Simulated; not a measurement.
# Ta on the Ga site in GaP: how the atoms around it move

Ta on the Ga site in GaP, a crystal with space group F4̄3m: neutral, in a supercell of 54 atoms whose total spin moment was set to 2 μB. The atoms were relaxed with r²SCAN.

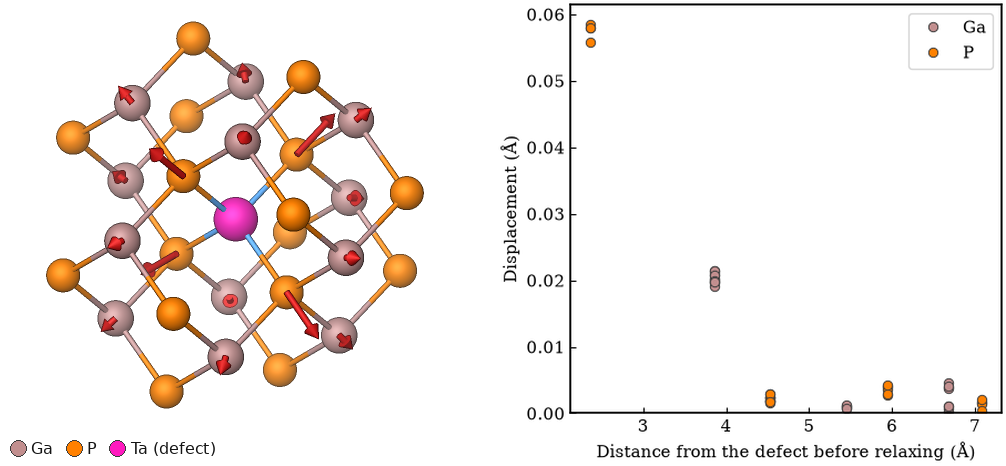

Left: the surroundings of the defect before relaxing, with arrows 26 times as long as the displacements. Right: how far each other atom moves.

The nearest neighbours of the Ta atom are four P. Their distance from it grows from 2.36 to 2.42 Å on average. The largest displacement of another atom is 0.06 Å; beyond 5.8 Å, half the shortest distance between a defect and its periodic image, no atom moves by more than 0.01 Å.

Measured cost: 19 min on 4 threads of Intel Xeon Platinum 8259CL at 2.50GHz (Skylake/Cascade Lake), shared host (relaxation of atoms, r2SCAN, spin-polarised, TaGa26P27, 54 atoms, k-mesh 2×2×2, cutoff 500 eV).
